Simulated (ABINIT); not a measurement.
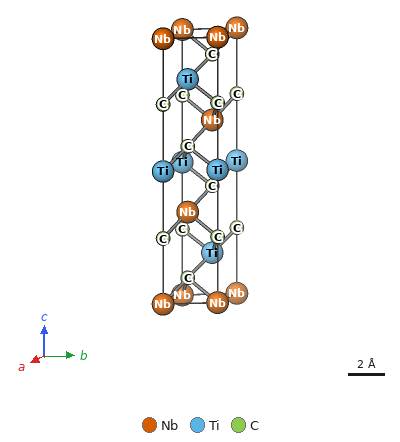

Figure 1. The structure (ball-and-stick view of the cell 3 times as large as that of the calculation, set on its symmetry axes, seen slightly off an axis). An atom can appear more than once, as a periodic image.

## TiNbC$_{2}$: positron calculation (part 1 of 2)

- system: TiNbC$_{2}$ (R-3m, 4 atoms in the cell)
- method: Kohn-Sham DFT of a periodic cell, LDA, JTH PAW LDA v2.0, no spin polarisation (ABINIT 10.8.3)

The structure derives from a Materials Project entry.

**Log**
```
.Version 10.8.3 of ABINIT
 DATASET    1 : space group R-3 m (#166); Bravais hR (rhombohedral)
================================================================================
 Values of the parameters that define the memory need for DATASET  1.
     intxc =       0    ionmov =       0      iscf =      17    lmnmax =      18
     lnmax =       6     mgfft =      45  mpssoang =       3    mqgrid =    3001
     natom =       4  nloc_mem =       2    nspden =       1   nspinor =       1
    nsppol =       1      nsym =      12    n1xccc =       1    ntypat =       3
    occopt =       3   xclevel =       1
       mpw =        1171          nfft =       91125          nkpt =          44
 PAW method is used; the additional fine FFT grid is defined by:
   mgfftf=        60    nfftf =    216000
================================================================================
================================================================================

 DATASET    2 : space group R-3 m (#166); Bravais hR (rhombohedral)
================================================================================
 Values of the parameters that define the memory need for DATASET  2.
     intxc =       0    ionmov =       0      iscf =      17    lmnmax =      18
     lnmax =       6     mgfft =      45  mpssoang =       3    mqgrid =    3001
     natom =       4  nloc_mem =       2    nspden =       1   nspinor =       1
    nsppol =       1      nsym =      12    n1xccc =       1    ntypat =       3
    occopt =       2   xclevel =       1
       mpw =         571          nfft =       91125          nkpt =           1
 PAW method is used; the additional fine FFT grid is defined by:
   mgfftf=        60    nfftf =    216000
================================================================================
================================================================================

--------------------------------------------------------------------------------
------------- Echo of variables that govern the present computation ------------
--------------------------------------------------------------------------------
 -outvars: echo values of preprocessed input variables --------
            acell      1.0000000000E+00  1.0000000000E+00  1.0000000000E+00 Bohr
              amu      9.29063800E+01  4.78800000E+01  1.20110000E+01
             ecut      1.90000000E+01 Hartree
           getden1          0
           getden2          1
              ixc           7
      ixcpositron1          1
      ixcpositron2         11
           jdtset        1    2
           kptopt1          1
           kptopt2          0
         kptrlatt        7    0    0      0    7    0      0    0    7
          kptrlen1     4.14096633E+01
          kptrlen2     3.00000000E+01
            natom           4
            nband1         21
            nband2          1
           ndtset           2
            ngfft          45      45      45
          ngfftdg          60      60      60
             nkpt1         44
             nkpt2          1
            nline1          4
            nline2         10
           nnsclo1          0
           nnsclo2          2
            nstep          80
             nsym          12
           ntypat           3
           occopt1          3
           occopt2          2
        optforces1          2
        optforces2          0
        optstress1          1
        optstress2          0
        pawecutdg      3.80000000E+01 Hartree
         positron1          0
         positron2          1
           prtden1          1
           prtden2          0
        prtebands           0
           prteig           0
            prtwf           0
            rprim      2.9578330919E+00  1.7077057318E+00  9.6313570253E+00
                      -2.9578330919E+00  1.7077057318E+00  9.6313570253E+00
                       0.0000000000E+00 -3.4154114637E+00  9.6313570253E+00
           shiftk1     0.00000000E+00  0.00000000E+00  0.00000000E+00
           shiftk2     5.00000000E-01  5.00000000E-01  5.00000000E-01
          spgroup         166
           toldfe1     0.00000000E+00 Hartree
           toldfe2     1.00000000E-07 Hartree
           tolvrs1     1.00000000E-10
           tolvrs2     0.00000000E+00
           tsmear1     1.83746611E-03 Hartree
           tsmear2     1.00000000E-02 Hartree
            typat      1  2  3  3
           useylm           1
           xangst      0.0000000000E+00  0.0000000000E+00  0.0000000000E+00
                       3.0613899048E-17 -1.7172426313E-17  7.6450419666E+00
                       2.0617078794E-17  1.0679726279E-17  3.7853477312E+00
                       5.5917668825E-17  6.3890152589E-17  1.1504736202E+01
            xcart      0.0000000000E+00  0.0000000000E+00  0.0000000000E+00
                       5.7851884847E-17 -3.2451182649E-17  1.4447035538E+01
                       3.8960632437E-17  2.0181757767E-17  7.1532705034E+00
                       1.0566907968E-16  1.2073489054E-16  2.1740800573E+01
             xred      0.0000000000E+00  0.0000000000E+00  0.0000000000E+00
                       5.0000000000E-01  5.0000000000E-01  5.0000000000E-01
                       2.4756880000E-01  2.4756880000E-01  2.4756880000E-01
                       7.5243120000E-01  7.5243120000E-01  7.5243120000E-01
            znucl       41.00000   22.00000    6.00000

================================================================================

 chkinp: Checking input parameters for consistency, jdtset=   1.

 chkinp: Checking input parameters for consistency, jdtset=   2.

================================================================================
== DATASET  1 ==================================================================

--- !DatasetInfo
iteration_state: {dtset: 1, }
dimensions: {natom: 4, nkpt: 44, mband: 21, nsppol: 1, nspinor: 1, nspden: 1, mpw: 1171, }
cutoff_energies: {ecut:  19.0, pawecutdg:  38.0, }
electrons: {nelect:   3.30000000E+01, charge:   0.00000000E+00, occopt:   3.00000000E+00, tsmear:   1.83746611E-03, }
meta: {optdriver: 0, ionmov: 0, optcell: 0, iscf: 17, paral_kgb: 0, }
...

 Exchange-correlation functional for the present dataset will be:
  LDA: Perdew-Wang 92 LSD fit to Ceperley-Alder data - ixc=7
  J.P.Perdew and Y.Wang, PRB 45, 13244 (1992)

 Real(R)+Recip(G) space primitive vectors, cartesian coordinates (Bohr,Bohr^-1):
 R(1)=  2.9578331  1.7077057  9.6313570  G(1)=  0.1690427  0.0975968  0.0346092
 R(2)= -2.9578331  1.7077057  9.6313570  G(2)= -0.1690427  0.0975968  0.0346092
 R(3)=  0.0000000 -3.4154115  9.6313570  G(3)=  0.0000000 -0.1951937  0.0346092
 Unit cell volume ucvol=  2.9189418E+02 bohr^3
 Angles (23,13,12)=  3.36493823E+01  3.36493823E+01  3.36493823E+01 degrees

 Coarse grid specifications (used for wave-functions):

 getcut: wavevector=  0.0000  0.0000  0.0000  ngfft=  45  45  45
         ecut(hartree)=     19.000   => boxcut(ratio)=   2.19533

 Fine grid specifications (used for densities):

 getcut: wavevector=  0.0000  0.0000  0.0000  ngfft=  60  60  60
         ecut(hartree)=     38.000   => boxcut(ratio)=   2.11586

--- Pseudopotential description ------------------------------------------------
- pspini: atom type   1  psp file is ./Nb.LDA_PW-JTH.xml
 Pseudopotential format is: paw10
 basis_size (lnmax)=  6 (lmn_size= 18), orbitals=   0   0   1   1   2   2
 Spheres core radius: rc_sph= 2.22094190
 Shapefunction is BESSEL type: shapef(r,l)=aa(1,l)*jl(q(1,l)*r)+aa(2,l)*jl(q(2,l)*r)
 Radius for shape functions =  1.90969629
 Compensation charge density is not taken into account in XC energy/potential

- pspini: atom type   2  psp file is ./Ti.LDA_PW-JTH.xml
 Pseudopotential format is: paw10
 basis_size (lnmax)=  6 (lmn_size= 18), orbitals=   0   0   1   1   2   2
 Spheres core radius: rc_sph= 2.30802695
 Shapefunction is BESSEL type: shapef(r,l)=aa(1,l)*jl(q(1,l)*r)+aa(2,l)*jl(q(2,l)*r)
 Radius for shape functions =  2.01037111
 Compensation charge density is not taken into account in XC energy/potential

- pspini: atom type   3  psp file is ./C.LDA_PW-JTH.xml
 Pseudopotential format is: paw10
 basis_size (lnmax)=  4 (lmn_size=  8), orbitals=   0   0   1   1
 Spheres core radius: rc_sph= 1.50736703
 Shapefunction is SIN type: shapef(r)=[sin(pi*r/rshp)/(pi*r/rshp)]**2
 Radius for shape functions =  1.30052589
 Compensation charge density is not taken into account in XC energy/potential

   1.62149488E+03                                ecore*ucvol(ha*bohr**3)
--------------------------------------------------------------------------------

================================================================================

--- !BeginCycle
iteration_state: {dtset: 1, }
solver: {iscf: 17, nstep: 80, nline: 4, wfoptalg: 10, }
tolerances: {tolvrs: 1.00E-10, }
...

     iter   Etot(hartree)      deltaE(h)  residm     nres2
 ETOT  1  -125.82361982287    -1.258E+02 9.272E+00 1.227E+02
 ETOT  2  -128.09677950282    -2.273E+00 7.273E-02 2.046E+01
 ETOT  3  -128.09461673783     2.163E-03 3.700E-02 3.948E+00
 ETOT  4  -128.09681308780    -2.196E-03 1.724E-02 4.394E+00
 ETOT  5  -128.09371068753     3.102E-03 1.522E-02 1.987E-01
 ETOT  6  -128.09379689630    -8.621E-05 3.817E-03 1.612E-02
 ETOT  7  -128.09379991275    -3.016E-06 3.255E-03 6.616E-03
 ETOT  8  -128.09379739709     2.516E-06 2.507E-03 8.186E-04
 ETOT  9  -128.09379698324     4.139E-07 1.551E-03 4.464E-05
 ETOT 10  -128.09379700028    -1.704E-08 1.292E-03 2.113E-05
 ETOT 11  -128.09379698793     1.236E-08 5.850E-04 3.583E-06
 ETOT 12  -128.09379698578     2.150E-09 5.832E-04 6.470E-07
 ETOT 13  -128.09379698552     2.578E-10 3.811E-04 1.287E-07
 ETOT 14  -128.09379698542     1.014E-10 4.745E-04 1.680E-08
 ETOT 15  -128.09379698541     7.162E-12 3.252E-04 3.281E-10
 ETOT 16  -128.09379698541     9.379E-13 3.625E-04 4.636E-11

 At SCF step   16       nres2   =  4.64E-11 < tolvrs=  1.00E-10 =>converged.

 Cartesian components of stress tensor (hartree/bohr^3)
  sigma(1 1)=  4.76911039E-04  sigma(3 2)=  0.00000000E+00
  sigma(2 2)=  4.76911038E-04  sigma(3 1)=  0.00000000E+00
  sigma(3 3)=  4.98618385E-04  sigma(2 1)=  0.00000000E+00

--- !ResultsGS
iteration_state: {dtset: 1, }
comment   : Summary of ground state results
lattice_vectors:
- [  2.9578331,   1.7077057,   9.6313570, ]
- [ -2.9578331,   1.7077057,   9.6313570, ]
- [  0.0000000,  -3.4154115,   9.6313570, ]
lattice_lengths: [  10.21901,   10.21901,   10.21901, ]
lattice_angles: [ 33.649,  33.649,  33.649, ] # degrees, (23, 13, 12)
lattice_volume:   2.9189418E+02
convergence: {deltae:  9.379E-13, res2:  4.636E-11, residm:  3.625E-04, diffor: null, }
etotal    :  -1.28093797E+02
entropy   :   0.00000000E+00
fermie    :   4.32900855E-01
cartesian_stress_tensor: # hartree/bohr^3
- [  4.76911039E-04,   0.00000000E+00,   0.00000000E+00, ]
- [  0.00000000E+00,   4.76911038E-04,   0.00000000E+00, ]
- [  0.00000000E+00,   0.00000000E+00,   4.98618385E-04, ]
pressure_GPa:  -1.4244E+01
xred      :
- [  0.0000E+00,   0.0000E+00,   0.0000E+00, Nb]
- [  5.0000E-01,   5.0000E-01,   5.0000E-01, Ti]
- [  2.4757E-01,   2.4757E-01,   2.4757E-01,  C]
- [  7.5243E-01,   7.5243E-01,   7.5243E-01,  C]
cartesian_forces: # hartree/bohr
- [  5.86484572E-19,   1.11089492E-18,  -0.00000000E+00, ]
- [  5.86484572E-19,   1.11089492E-18,  -0.00000000E+00, ]
- [  1.83274883E-19,  -2.42161684E-18,   4.90376744E-03, ]
- [ -1.35624403E-18,   1.99827004E-19,  -4.90376744E-03, ]
force_length_stats: {min:   1.25620527E-18, max:   4.90376744E-03, mean:   2.45188372E-03, }
...

 Integrated electronic density in atomic spheres:
 ------------------------------------------------
 Atom  Sphere_radius  Integrated_density
    1        2.22094         10.15633980
    2        2.30803         10.33252223
    3        1.50737          2.41476184
    4        1.50737          2.41476184

================================================================================

 ----iterations are completed or convergence reached----

 Mean square residual over all n,k,spin=   21.575E-07; max=  36.249E-05
 reduced coordinates (array xred) for    4 atoms
       0.000000000000      0.000000000000      0.000000000000
       0.500000000000      0.500000000000      0.500000000000
       0.247568800000      0.247568800000      0.247568800000
       0.752431200000      0.752431200000      0.752431200000
 rms dE/dt=  3.3397E-02; max dE/dt=  4.7230E-02; dE/dt below (all hartree)
    1       0.000000000000      0.000000000000      0.000000000000
    2       0.000000000000      0.000000000000      0.000000000000
    3      -0.047229934948     -0.047229934948     -0.047229934948
    4       0.047229934948      0.047229934948      0.047229934948

 cartesian coordinates (angstrom) at end:
    1      0.00000000000000     0.00000000000000     0.00000000000000
    2      0.00000000000000    -0.00000000000000     7.64504196660000
    3      0.00000000000000     0.00000000000000     3.78534773124160
    4      0.00000000000000     0.00000000000000    11.50473620195840

 cartesian forces (hartree/bohr) at end:
    1      0.00000000000000     0.00000000000000    -0.00000000000000
    2      0.00000000000000     0.00000000000000    -0.00000000000000
    3      0.00000000000000    -0.00000000000000     0.00490376743631
    4     -0.00000000000000     0.00000000000000    -0.00490376743631
 frms,max,avg= 2.0019547E-03 4.9037674E-03   0.000E+00  0.000E+00  0.000E+00 h/b
```

Timing: the ABINIT run behind this (4 atoms in its input) took 60 s (wall time) on one thread of AMD EPYC 9R45 (Zen 5). The command was `abinit run.abi > log 2>&1`. The host was shared with other jobs.
